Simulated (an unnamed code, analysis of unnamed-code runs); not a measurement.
## GaBO3 (R-3c), V_B hop (3.5 Å): attempt frequency at charge −3

Aim: the prefactor of a hop in GaBO3 (R-3c) (V_B hop (3.5 Å), charge −3) from the modes of the moving atom at the start and at the top of a path found beforehand. Model: a cell of 80 host atoms with 1 B taken out.

Method: plane-wave PAW DFT, PBEsol; finite-difference force constants of the moving atom alone, in the unnamed code.

## (1) Starting point

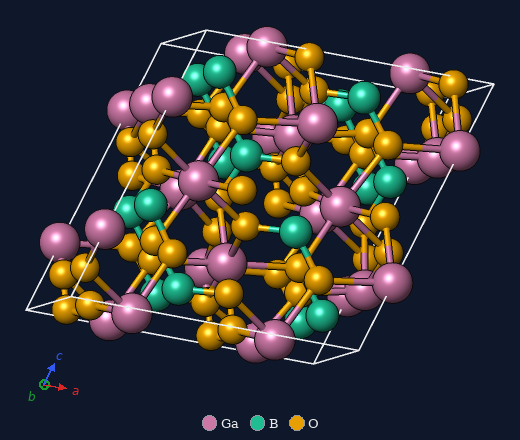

Start, viewed from a free direction; gallium pink, boron teal, oxygen orange. Some periodic images of atoms are drawn too.

The cell holds 79 atoms: 16 Ga, 15 B and 48 O. Its edges and angles: a = 10.832 Å, b = 10.832 Å, c = 10.832 Å, α = 50.1°, β = 50.1°, γ = 50.1°. It derives from GaBO3 (space group R-3c). Nearest the centre at fractional (0.500, 0.500, 0.250): O46 at 1.41 Å, O28 at 1.42 Å, B4 at 1.78 Å, Ga41 at 2.19 Å, Ga21 at 2.23 Å, O50 at 2.29 Å, O25 at 2.36 Å, O27 at 2.44 Å. The cell carries charge −3.

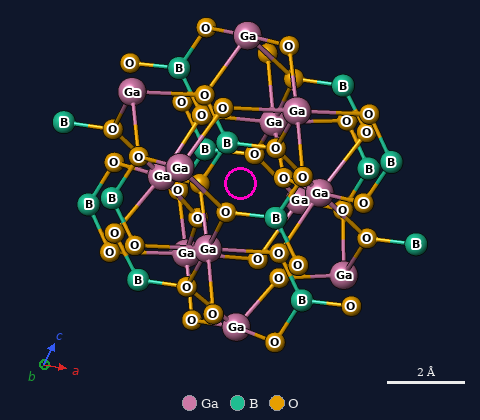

The atoms within 5 Å of the centre. A ring marks the middle of the ideal hop wherever no atom is near it.

The cell's shortest repeat is 9.2 Å.

## (2) Vibrations of the moving atom at the start point

Harmonic transition-state theory takes the prefactor from the modes at the minimum and at the top. Only the moving atom is displaced, by 0.02 Å, which takes six displaced runs and a reference; the host's atoms are held.

The input, qm3.start.modes/input.yaml:

```yaml
crystal:
  lattice:
    - [4.58490471, 2.64709597, 9.44984594]
    - [-4.58490471, 2.64709597, 9.44984594]
    - [0.0, -5.29419194, 9.44984594]
  atoms:
    - { symbol: Ga, position: [0.24886866, 0.25137487, 0.24693342] }
    - { symbol: Ga, position: [-0.00150402, 0.00098488, 0.00301216] }
    - { symbol: B, position: [0.12094492, 0.12892131, 0.12497263] }
    - { symbol: B, position: [0.37581814, 0.37398944, 0.37449859] }
    - { symbol: O, position: [0.47439494, 0.27582306, 0.12369574] }
    - { symbol: O, position: [0.12480892, 0.47461715, 0.2754219] }
    - { symbol: O, position: [0.27520312, 0.12504719, 0.47457087] }
    - { symbol: O, position: [0.37516476, 0.02903391, 0.22659572] }
    - { symbol: O, position: [0.2215488, 0.37780521, 0.02359946] }
    - { symbol: O, position: [0.02488788, 0.22463459, 0.37533057] }
    - { symbol: Ga, position: [0.25058943, 0.25082108, 0.75072283] }
    - { symbol: Ga, position: [-0.00095249, -0.00071241, 0.49920549] }
    - { symbol: B, position: [0.12479738, 0.12505901, 0.62497186] }
    - { symbol: B, position: [0.37358136, 0.37387199, 0.87376248] }
    - { symbol: O, position: [0.47282605, 0.26850359, 0.63200379] }
    - { symbol: O, position: [0.13184455, 0.47306007, 0.76841707] }
    - { symbol: O, position: [0.26826275, 0.13207575, 0.9729784] }
    - { symbol: O, position: [0.37444267, 0.02547257, 0.72487149] }
    - { symbol: O, position: [0.2247187, 0.37469058, 0.52539322] }
    - { symbol: O, position: [0.02523685, 0.22495674, 0.8746174] }
    - { symbol: Ga, position: [0.26554551, 0.75139154, 0.24251108] }
    - { symbol: Ga, position: [-0.01593489, 0.5075356, -0.00136565] }
    - { symbol: B, position: [0.12479992, 0.6255252, 0.12452182] }
    - { symbol: B, position: [0.37527964, 0.87611436, 0.37398183] }
    - { symbol: O, position: [0.45513583, 0.79470609, 0.12505277] }
    - { symbol: O, position: [0.11776253, 0.9816147, 0.27697048] }
    - { symbol: O, position: [0.27803123, 0.62503747, 0.47174945] }
    - { symbol: O, position: [0.37230888, 0.52353334, 0.22436872] }
    - { symbol: O, position: [0.22083961, 0.87471264, 0.02336415] }
    - { symbol: O, position: [0.02806261, 0.72642126, 0.37222849] }
    - { symbol: Ga, position: [0.25109556, 0.7470221, 0.74906075] }
    - { symbol: Ga, position: [0.00072477, 0.50308589, 0.49867593] }
    - { symbol: B, position: [0.12868457, 0.62504524, 0.62109947] }
    - { symbol: B, position: [0.37375044, 0.87457728, 0.87597406] }
    - { symbol: O, position: [0.47435083, 0.77550728, 0.62498593] }
    - { symbol: O, position: [0.12478619, 0.97465715, 0.77538454] }
    - { symbol: O, position: [0.27555977, 0.62377103, 0.97458396] }
    - { symbol: O, position: [0.3775281, 0.52370173, 0.72172681] }
    - { symbol: O, position: [0.22437753, 0.87539458, 0.52507667] }
    - { symbol: O, position: [0.02875759, 0.72668454, 0.87534032] }
    - { symbol: Ga, position: [0.74236642, 0.26576477, 0.25132189] }
    - { symbol: Ga, position: [0.49845274, -0.01567182, 0.00744957] }
    - { symbol: B, position: [0.62433599, 0.12506452, 0.12543633] }
    - { symbol: B, position: [0.87379408, 0.37554188, 0.37602434] }
    - { symbol: O, position: [0.97160283, 0.27827352, 0.12496093] }
    - { symbol: O, position: [0.62487281, 0.45535782, 0.29464267] }
    - { symbol: O, position: [0.77680786, 0.1179987, 0.48155128] }
    - { symbol: O, position: [0.87207586, 0.02829217, 0.22635057] }
    - { symbol: O, position: [0.72420827, 0.37253041, 0.02346812] }
    - { symbol: O, position: [0.52320761, 0.22107603, 0.37462758] }
    - { symbol: Ga, position: [0.74675022, 0.24913801, 0.75128116] }
    - { symbol: Ga, position: [0.50284673, -0.00125543, 0.50089431] }
    - { symbol: B, position: [0.62480995, 0.12117338, 0.62885633] }
    - { symbol: B, position: [0.874337, 0.37605656, 0.87392716] }
    - { symbol: O, position: [0.97439349, 0.27546667, 0.62497484] }
    - { symbol: O, position: [0.62350591, 0.47466729, 0.77573913] }
    - { symbol: O, position: [0.77523288, 0.12506813, 0.97452965] }
    - { symbol: O, position: [0.87514166, 0.02516066, 0.72455253] }
    - { symbol: O, position: [0.72640579, 0.37543212, 0.52894145] }
    - { symbol: O, position: [0.52341228, 0.22183419, 0.87771184] }
    - { symbol: Ga, position: [0.74819241, 0.74845524, 0.24837052] }
    - { symbol: Ga, position: [0.50142065, 0.50166242, 0.00158342] }
    - { symbol: B, position: [0.87602703, 0.87625131, 0.37617936] }
    - { symbol: O, position: [0.97403957, 0.77546437, 0.12627222] }
    - { symbol: O, position: [0.62609718, 0.97430027, 0.27537141] }
    - { symbol: O, position: [0.77519302, 0.62636266, 0.47421817] }
    - { symbol: O, position: [0.87734613, 0.52567208, 0.22648234] }
    - { symbol: O, position: [0.72629715, 0.87759226, 0.02558479] }
    - { symbol: O, position: [0.52541534, 0.72656991, 0.3775134] }
    - { symbol: Ga, position: [0.75116415, 0.7425875, 0.76569896] }
    - { symbol: Ga, position: [0.50727145, 0.49873716, 0.48422107] }
    - { symbol: B, position: [0.62525767, 0.62460699, 0.62497889] }
    - { symbol: B, position: [0.87584242, 0.87406807, 0.87545382] }
    - { symbol: O, position: [0.98137634, 0.77704184, 0.61792734] }
    - { symbol: O, position: [0.62478234, 0.97182486, 0.77820723] }
    - { symbol: O, position: [0.79446639, 0.62506335, 0.95531166] }
    - { symbol: O, position: [0.8744634, 0.52344335, 0.72100905] }
    - { symbol: O, position: [0.72619536, 0.87230252, 0.52821478] }
    - { symbol: O, position: [0.5232959, 0.72444873, 0.87247299] }
  symmetry: { detect: false }
total_charge: -3
basis:
  ecutwfc: 420
  xc_grid: 2
hamiltonian:
  xc: pbesol
kpoints:
  mp_grid: { grid: [1, 1, 1], shift: [0.25, 0.25, 0.25] }
scf:
  occupations: { method: fixed }
  max_iter: 100
phonons:
  supercell: [1, 1, 1]
  displaced_sites: [3]
  amplitude: 0.02
```

On the command line:

```bash
$ dft run input.yaml --threads 32 --pin off --max-ram 84787MiB --backend cuda --events-out ev --progress --plain --runs-dir out --max-vram 78GiB
```

Numbers of over 12 decimals in the logs are rounded to 6 here.

Log:

```text
Engine: dft, aarch64-unknown-linux-gnu
[...]
Pseudopotential: Ga, paw, valence charge 13, recommended cutoff 420 eV (normal), Ga.paw
Pseudopotential: B, paw, valence charge 3, recommended cutoff 420 eV (normal), B.paw
Pseudopotential: O, paw, valence charge 6, recommended cutoff 420 eV (normal), O.paw
Functional definition: PBEsol
[...]
Crystal: 79 atoms, lattice volume = 688.139 Å³
Basis set: ecut = 420 eV, 13447 PW (Γ), exchange–correlation on 150×150×150 points (8 copies of the dense FFT grid, shifted against one another)
Bands: 351, of which v1, the nominal top of the filled ones, is band 272 counted from 1 (271 counted from 0)
[...]
k-points: 1
[...]
Functional: x = pbesol(κ = 0.804, μ = 0.123457), c = pbesol(β = 0.046)
[...]
SCF iter   2: F=—  HF=-89117.715466 eV  |F-HF|=—  |Δ(HF+E_count)|=    1.41e0  Δρ=8.44e-3  dr2=4.41e-1  ethr=8.04e-4  ⟨swp⟩=2.0  Hψ=625  notcnv=0  defer=77
[...]
SCF 1 converged in 12 iterations: F = -89117.515393 eV  dr2 = 8.73e-10
[...]
SCF iter   2: F=—  HF=-89117.505084 eV  |F-HF|=—  |Δ(HF+E_count)|=   1.11e-4  Δρ=4.18e-4  dr2=7.69e-4  ethr=5.87e-7  ⟨swp⟩=2.0  Hψ=544  notcnv=0  defer=70
[...]
SCF iter  10: F=-89117.505204 eV  HF=-89117.505204 eV  |F-HF|=2.91e-11  |Δ(HF+E_count)|=  5.82e-11  Δρ=1.16e-7  dr2=7.06e-11  ethr=1.00e-12  ⟨swp⟩=4.0  Hψ=1123  notcnv=0
[...]
SCF 3 converged in 7 iterations: F = -89117.505611 eV  dr2 = 5.92e-11
[...]
SCF 4 converged in 10 iterations: F = -89117.505534 eV  dr2 = 6.43e-11
[...]
SCF 7 converged in 7 iterations: F = -89117.512890 eV  dr2 = 3.42e-11
SCF converged after 12 iterations
[...]
--- Band table (eV) ---
[...]
--- Phonons: 6 displaced members + reference (amplitude 0.02 Å, Σ member SCF iterations 50) ---
  symmetry images taken by strict's conditions (phonons.symmetry_images: auto; settled by no image being taken that strict refuses)
  force constants formed among 1 of 79 sites (B 3); the other 78 at rest. The modes move the named sites alone.
  the frequencies, the zero-point energy and the sums are of the block with the acoustic sum rule laid on its rows. Row sums over every site: 1.7e-4 eV/Å² at the most
  transpose residual: 2.2e-3 eV/Å²
  largest component of a force at the reference: 4.7e-3 eV/Å on a named site, 1.7e-2 eV/Å on a site at rest
  frequencies among the named sites at Γ of the cell (cm⁻¹): 569.79 1103.34 1129.97
  unstable modes among the named sites: 0
  frequencies as built, with no sum rule (cm⁻¹): 569.79 1103.34 1129.97
  zero-point energy: 0.173770 eV/cell   skipped modes (ω ≤ 0): 0
  not written: the harmonic force-constant file, the file of eigenvectors (these modes' are written with the force constants), the density of states and the dispersion, which are of every site
[...]
```

Wall time 3.5 s (1 × NVIDIA GB200 with 32 threads of Arm Neoverse V2, shared host); peak memory 1.6 GiB.

Read from the output:

* free energy: -89117.5154 eV
* frequencies of moving atom: 569.8, 1103, 1130 cm⁻¹ (negative: imaginary)

The three modes are 570, 1103 and 1130 cm⁻¹: all real, a minimum for this atom with the others held.

## (3) Vibrations of the moving atom at the top of the path

The same at the top, where the mode along the path should be imaginary.

The input, qm3.top.modes/input.yaml:

```yaml
crystal:
  lattice:
    - [4.58490471, 2.64709597, 9.44984594]
    - [-4.58490471, 2.64709597, 9.44984594]
    - [0.0, -5.29419194, 9.44984594]
  atoms:
    - { symbol: Ga, position: [0.25052032, 0.25137776, 0.24912544] }
    - { symbol: Ga, position: [0.000755, 0.00023671, -0.00409186] }
[... 1 atom line left out ...]
    - { symbol: B, position: [0.50048406, 0.50016647, 0.24897165] }
[... 14 atom lines left out ...]
    - { symbol: O, position: [0.21289002, 0.36611727, 0.54312462] }
[... 1 atom line left out ...]
    - { symbol: Ga, position: [0.23786921, 0.78014634, 0.23945467] }
[... 3 atom lines left out ...]
    - { symbol: O, position: [0.44665331, 0.79138908, 0.13237647] }
[... 1 atom line left out ...]
    - { symbol: O, position: [0.28125037, 0.62563032, 0.47067301] }
    - { symbol: O, position: [0.38693609, 0.54865593, 0.20323373] }
[... 12 atom lines left out ...]
    - { symbol: Ga, position: [0.76208872, 0.21991288, 0.2600852] }
[... 4 atom lines left out ...]
    - { symbol: O, position: [0.61302527, 0.45180759, 0.29588311] }
[... 2 atom lines left out ...]
    - { symbol: O, position: [0.71835065, 0.3749448, 0.02872475] }
    - { symbol: O, position: [0.55322096, 0.20900602, 0.36679919] }
[... 11 atom lines left out ...]
    - { symbol: Ga, position: [0.5033949, 0.49985057, -0.00708779] }
[... 8 atom lines left out ...]
    - { symbol: Ga, position: [0.49628474, 0.50063081, 0.50622848] }
[... 7 atom lines left out ...]
    - { symbol: O, position: [0.52469177, 0.72426984, 0.86799362] }
  symmetry: { detect: false }
total_charge: -3
basis:
  ecutwfc: 420
  xc_grid: 2
hamiltonian:
  xc: pbesol
kpoints:
  mp_grid: { grid: [1, 1, 1], shift: [0.25, 0.25, 0.25] }
scf:
  occupations: { method: fixed }
  max_iter: 100
phonons:
  supercell: [1, 1, 1]
  displaced_sites: [3]
  amplitude: 0.02
```

Log:

```text
[...]
Crystal: 79 atoms, lattice volume = 688.139 Å³
Basis set: ecut = 420 eV, 13447 PW (Γ), exchange–correlation on 150×150×150 points (8 copies of the dense FFT grid, shifted against one another)
Bands: 351, of which v1, the nominal top of the filled ones, is band 272 counted from 1 (271 counted from 0)
[...]
k-points: 1
[...]
SCF iter   2: F=—  HF=-89114.589085 eV  |F-HF|=—  |Δ(HF+E_count)|=    1.28e0  Δρ=7.77e-3  dr2=3.44e-1  ethr=7.04e-4  ⟨swp⟩=2.0  Hψ=630  notcnv=0  defer=77
[...]
SCF 1 converged in 12 iterations: F = -89114.430688 eV  dr2 = 8.83e-10
[...]
SCF iter   2: F=—  HF=-89114.423032 eV  |F-HF|=—  |Δ(HF+E_count)|=   1.08e-4  Δρ=4.53e-4  dr2=7.25e-4  ethr=6.32e-7  ⟨swp⟩=2.0  Hψ=552  notcnv=0  defer=72
[...]
SCF iter  10: F=-89114.423103 eV  HF=-89114.423103 eV  |F-HF|=5.82e-11  |Δ(HF+E_count)|=  1.16e-10  Δρ=1.14e-7  dr2=6.32e-11  ethr=1.00e-12  ⟨swp⟩=4.0  Hψ=1083  notcnv=0
[...]
SCF 3 converged in 7 iterations: F = -89114.423573 eV  dr2 = 4.51e-11
[...]
SCF 6 converged in 11 iterations: F = -89114.417392 eV  dr2 = 5.38e-12
[...]
SCF 7 converged in 7 iterations: F = -89114.417169 eV  dr2 = 7.59e-11
SCF converged after 12 iterations
[...]
--- Band table (eV) ---
[...]
transpose residual: 4.0e-2 eV/Å²
[...]
frequencies among the named sites at Γ of the cell (cm⁻¹): -346.05 370.73 1612.73
  unstable modes among the named sites: 1
  frequencies as built, with no sum rule (cm⁻¹): -346.05 370.72 1612.73
  zero-point energy: 0.122958 eV/cell   skipped modes (ω ≤ 0): 1, of them read as no rigid motion or as one in doubt: 1 (1.000e0 modes/cell left out, lowest -346.05 cm⁻¹)
[...]
```

The job ended after 3.1 s (1 × NVIDIA GB200 with 32 threads; peak memory 1.5 GiB; 13 s of CPU time).

This step gave:

```
free energy                : -89114.4307 eV
frequencies of moving atom : -346.0, 370.7, 1613 cm⁻¹ (negative: imaginary)
```

The three modes are 346i, 371 and 1613 cm⁻¹: one imaginary, a saddle of first order for this atom with the others held.

## (4) Attempt frequency and hop rate

Analysis of the runs above: harmonic transition-state theory from the moving atom's modes alone (Vineyard), PBEsol.

It gives:

```yaml
attempt_frequency: 35.62 THz
```

Table of hop rate by temperature:

```
temperature (K)  hop rate (1/s)
            200         6.6e-65
            300         5.4e-39
            400         4.9e-26
            600         4.4e-13
            800          1.3e-6
           1000          0.0101
```

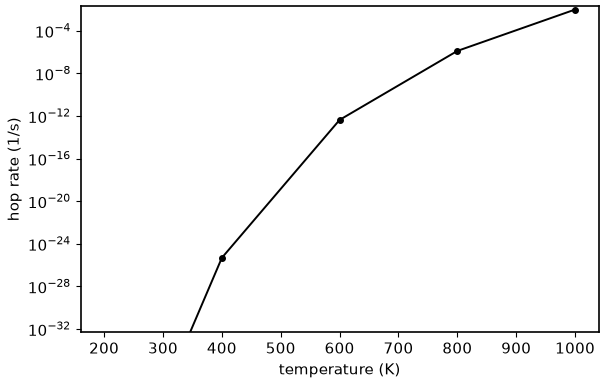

Hop rate against temperature.

## (5) What came out

```json
{
 "attempt frequency (attempt frequency and hop rate)": "35.6 THz"
}
```

The attempt frequency, the product of the three frequencies at the start over that of the two real ones at the top (Vineyard), is 35.6 THz. With the barrier of 3.08 eV it gives 4.4e-13 hops a second at 600 K along this one path; equivalent neighbouring sites multiply that. The host's atoms were held, though they move along the path too, so the prefactor is rough. What this leaves open: one k-point off the zone centre stands for the whole zone.

[Logs are printed without paths, hosts, clocks, repeated set-up lines and the standing remarks that a program may print on its own settings, such as how far it seeks lower states.]

[Hosts, paths, dates, database ids (printed as entryN), source tags and the programs' standing remarks are cut or masked in the printed files.]
